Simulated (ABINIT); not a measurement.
# CdF₂: G0W0 calculation (part 1 of 3)

System: CdF₂ (Fm-3m, 3 atoms in the cell).
Method: Kohn-Sham DFT of a periodic cell, LDA, PseudoDojo NC SR LDA v0.4.1 standard, G0W0, no spin polarisation (ABINIT 10.8.3).

The structure derives from an entry of the Crystallography Open Database.

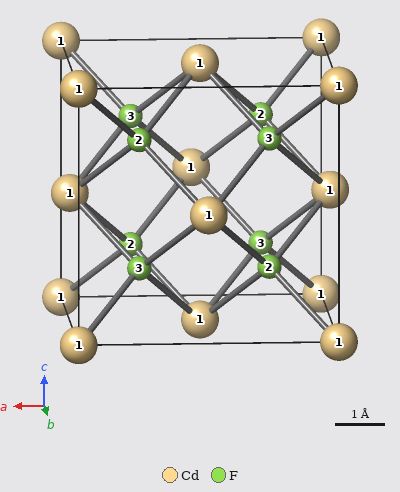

Fig. 1: The input geometry (ball-and-stick view of the cell 4 times as large as that of the calculation, set on its symmetry axes, seen at an oblique angle; atoms are numbered from 1 in the order of the input). Near neighbours in the crystal (not all of them lie inside the picture): Cd has 8 F at 2.33 Å; F has 4 Cd at 2.33 Å.

Input file:
```
# Datasets
ndtset 4

# Pseudopotentials
pp_dirpath "./"
pseudos "Cd.upf, F.upf"

# Structure
acell 7.1996511916 7.1996511916 7.1996511916
rprim
     0.0000000000     0.7071067812     0.7071067812
     0.7071067812     0.0000000000     0.7071067812
     0.7071067812     0.7071067812     0.0000000000
ntypat 2
znucl 48 9
natom 3
typat 1 2 2
xred
            0.0            0.0            0.0
            3/4            3/4            3/4
            1/4            1/4            1/4

# Plane-wave basis
ecut 46.0

# k points
kptopt 1
ngkpt 4 4 4
nshiftk 1
shiftk 0.0 0.0 0.0
istwfk *1

# Exchange and correlation
ixc 7

# Bands and occupations
occopt 1

# SCF cycle
nstep 80
diemac 6.0

# Output
iomode 3
prteig 0
prtebands 0

# Dataset 1: ground state
nband1 17
tolvrs1 1.0e-12
prtden1 1
prtwf1 0

# Dataset 2: empty bands at fixed density
iscf2 -2
getden2 1
nband2 134
nbdbuf2 12
tolwfr2 1.0e-12
nstep2 120
prtden2 0

# Dataset 3: screening
optdriver3 3
getwfk3 2
nband3 122
ecuteps3 10.0
ecutwfn3 28.0
inclvkb3 2
ppmodel3 2
nfreqim3 0

# Dataset 4: self-energy
optdriver4 4
getwfk4 2
nband4 122
ecuteps4 10.0
ecutsigx4 46.0
ecutwfn4 46.0
symsigma4 1
getscr4 3
getden4 1
ppmodel4 2
gw_qprange4 0
```

Hardware: 4 threads of AMD EPYC (Zen 3), 192 GiB of memory available, shared host.

Launched with:
```bash
mpirun --bind-to none -np 4 abinit run.abi > log 2>&1
```

Log:
```
.Version 10.8.3 of ABINIT
 DATASET    1 : space group Fm -3 m (#225); Bravais cF (face-center cubic)
================================================================================
 Values of the parameters that define the memory need for DATASET  1.
     intxc =       0    ionmov =       0      iscf =       7    lmnmax =       6
     lnmax =       6     mgfft =      45  mpssoang =       3    mqgrid =    3001
     natom =       3  nloc_mem =       1    nspden =       1   nspinor =       1
    nsppol =       1      nsym =      48    n1xccc =    2501    ntypat =       2
    occopt =       1   xclevel =       1
       mpw =        3972          nfft =       91125          nkpt =           8
================================================================================
================================================================================

 DATASET    2 : space group Fm -3 m (#225); Bravais cF (face-center cubic)
================================================================================
 Values of the parameters that define the memory need for DATASET  2.
     intxc =       0    ionmov =       0      iscf =      -2    lmnmax =       6
     lnmax =       6     mgfft =      45  mpssoang =       3    mqgrid =    3001
     natom =       3  nloc_mem =       1    nspden =       1   nspinor =       1
    nsppol =       1      nsym =      48    n1xccc =    2501    ntypat =       2
    occopt =       1   xclevel =       1
       mpw =        3972          nfft =       91125          nkpt =           8
================================================================================
================================================================================

 DATASET    3 : space group Fm -3 m (#225); Bravais cF (face-center cubic)
================================================================================
 Values of the parameters that define the memory need for DATASET  3.
     intxc =       0    ionmov =       0      iscf =       7    lmnmax =       6
     lnmax =       6     mgfft =      36  mpssoang =       3    mqgrid =    3001
     natom =       3  nloc_mem =       1    nspden =       1   nspinor =       1
    nsppol =       1      nsym =      48    n1xccc =    2501    ntypat =       2
    occopt =       1   xclevel =       1
       mpw =        1893          nfft =       46656          nkpt =           8
================================================================================
================================================================================

 DATASET    4 : space group Fm -3 m (#225); Bravais cF (face-center cubic)
================================================================================
 Values of the parameters that define the memory need for DATASET  4.
     intxc =       0    ionmov =       0      iscf =       7    lmnmax =       6
     lnmax =       6     mgfft =      45  mpssoang =       3    mqgrid =    3001
     natom =       3  nloc_mem =       1    nspden =       1   nspinor =       1
    nsppol =       1      nsym =      48    n1xccc =    2501    ntypat =       2
    occopt =       1   xclevel =       1
       mpw =        3972          nfft =       91125          nkpt =           8
================================================================================
================================================================================

--------------------------------------------------------------------------------
------------- Echo of variables that govern the present computation ------------
--------------------------------------------------------------------------------
 -outvars: echo values of preprocessed input variables --------
            acell      7.1996511916E+00  7.1996511916E+00  7.1996511916E+00 Bohr
              amu      1.12411000E+02  1.89984032E+01
           diemac      6.00000000E+00
             ecut1     4.60000000E+01 Hartree
             ecut2     4.60000000E+01 Hartree
             ecut3     2.80000000E+01 Hartree
             ecut4     4.60000000E+01 Hartree
          ecuteps1     0.00000000E+00 Hartree
          ecuteps2     0.00000000E+00 Hartree
          ecuteps3     1.00000000E+01 Hartree
          ecuteps4     1.00000000E+01 Hartree
         ecutsigx1     0.00000000E+00 Hartree
         ecutsigx2     0.00000000E+00 Hartree
         ecutsigx3     0.00000000E+00 Hartree
         ecutsigx4     4.60000000E+01 Hartree
          ecutwfn1     0.00000000E+00 Hartree
          ecutwfn2     0.00000000E+00 Hartree
          ecutwfn3     2.80000000E+01 Hartree
          ecutwfn4     4.60000000E+01 Hartree
           getden1          0
           getden2          1
           getden3          0
           getden4          1
           getscr1          0
           getscr2          0
           getscr3          0
           getscr4          3
           getwfk1          0
           getwfk2          0
           getwfk3          2
           getwfk4          2
             iscf1          7
             iscf2         -2
             iscf3          7
             iscf4          7
              ixc           7
           jdtset        1    2    3    4
         kptrlatt        4    0    0      0    4    0      0    0    4
          kptrlen      2.87986048E+01
            natom           3
            nband1         17
            nband2        134
            nband3        122
            nband4        122
           nbdbuf1          0
           nbdbuf2         12
           nbdbuf3          0
           nbdbuf4          0
           ndtset           4
          nfreqim1         -1
          nfreqim2         -1
          nfreqim3          0
          nfreqim4         -1
            ngfft1         45      45      45
            ngfft2         45      45      45
            ngfft3         36      36      36
            ngfft4         45      45      45
             nkpt           8
           npweps1          0
           npweps2          0
           npweps3        411
           npweps4        411
          npwsigx1          0
          npwsigx2          0
          npwsigx3          0
          npwsigx4       3839
            nstep1         80
            nstep2        120
            nstep3         80
            nstep4         80
             nsym          48
           ntypat           2
        optdriver1          0
        optdriver2          0
        optdriver3          3
        optdriver4          4
          ppmodel1          1
          ppmodel2          1
          ppmodel3          2
          ppmodel4          2
           prtden1          1
           prtden2          0
           prtden3          1
           prtden4          1
        prtebands           0
           prteig           0
            prtwf1          0
            prtwf2          1
            prtwf3          1
            prtwf4          1
            rprim      0.0000000000E+00  7.0710678120E-01  7.0710678120E-01
                       7.0710678120E-01  0.0000000000E+00  7.0710678120E-01
                       7.0710678120E-01  7.0710678120E-01  0.0000000000E+00
          spgroup         225
           tolvrs1     1.00000000E-12
           tolvrs2     0.00000000E+00
           tolvrs3     0.00000000E+00
           tolvrs4     0.00000000E+00
           tolwfr1     0.00000000E+00
           tolwfr2     1.00000000E-12
           tolwfr3     0.00000000E+00
           tolwfr4     0.00000000E+00
            typat      1  2  2
           xangst      0.0000000000E+00  0.0000000000E+00  0.0000000000E+00
                       4.0409999973E+00  4.0409999973E+00  4.0409999973E+00
                       1.3469999991E+00  1.3469999991E+00  1.3469999991E+00
            xcart      0.0000000000E+00  0.0000000000E+00  0.0000000000E+00
                       7.6363832698E+00  7.6363832698E+00  7.6363832698E+00
                       2.5454610899E+00  2.5454610899E+00  2.5454610899E+00
             xred      0.0000000000E+00  0.0000000000E+00  0.0000000000E+00
                       7.5000000000E-01  7.5000000000E-01  7.5000000000E-01
                       2.5000000000E-01  2.5000000000E-01  2.5000000000E-01
            znucl       48.00000    9.00000

================================================================================

 chkinp: Checking input parameters for consistency, jdtset=   1.

 chkinp: Checking input parameters for consistency, jdtset=   2.

 chkinp: Checking input parameters for consistency, jdtset=   3.

 chkinp: Checking input parameters for consistency, jdtset=   4.

================================================================================
== DATASET  1 ==================================================================

--- !DatasetInfo
iteration_state: {dtset: 1, }
dimensions: {natom: 3, nkpt: 8, mband: 17, nsppol: 1, nspinor: 1, nspden: 1, mpw: 3972, }
cutoff_energies: {ecut:  46.0, pawecutdg:  -1.0, }
electrons: {nelect:   3.40000000E+01, charge:   0.00000000E+00, occopt:   1.00000000E+00, tsmear:   1.00000000E-02, }
meta: {optdriver: 0, ionmov: 0, optcell: 0, iscf: 7, paral_kgb: 0, }
...

 Exchange-correlation functional for the present dataset will be:
  LDA: Perdew-Wang 92 LSD fit to Ceperley-Alder data - ixc=7
  J.P.Perdew and Y.Wang, PRB 45, 13244 (1992)

 Real(R)+Recip(G) space primitive vectors, cartesian coordinates (Bohr,Bohr^-1):
 R(1)=  0.0000000  5.0909222  5.0909222  G(1)= -0.0982140  0.0982140  0.0982140
 R(2)=  5.0909222  0.0000000  5.0909222  G(2)=  0.0982140 -0.0982140  0.0982140
 R(3)=  5.0909222  5.0909222  0.0000000  G(3)=  0.0982140  0.0982140 -0.0982140
 Unit cell volume ucvol=  2.6388784E+02 bohr^3
 Angles (23,13,12)=  6.00000000E+01  6.00000000E+01  6.00000000E+01 degrees

 getcut: wavevector=  0.0000  0.0000  0.0000  ngfft=  45  45  45
         ecut(hartree)=     46.000   => boxcut(ratio)=   2.00169

--- Pseudopotential description ------------------------------------------------
- pspini: atom type   1  psp file is ./Cd.upf
  48.00000  20.00000  180309                  znucl, zion, pspdat
12 -1012 2 -1 1336                            pspcod,pspxc,lmax,lloc,mmax
     nproj     2     2     2

- pspini: atom type   2  psp file is ./F.upf
   9.00000   7.00000  201202                  znucl, zion, pspdat
12 -1012 2 -1 824                             pspcod,pspxc,lmax,lloc,mmax
     nproj     2     2     1

   1.13091446E+03                                ecore*ucvol(ha*bohr**3)
--------------------------------------------------------------------------------

================================================================================

--- !BeginCycle
iteration_state: {dtset: 1, }
solver: {iscf: 7, nstep: 80, nline: 4, wfoptalg: 0, }
tolerances: {tolvrs: 1.00E-12, }
...
```
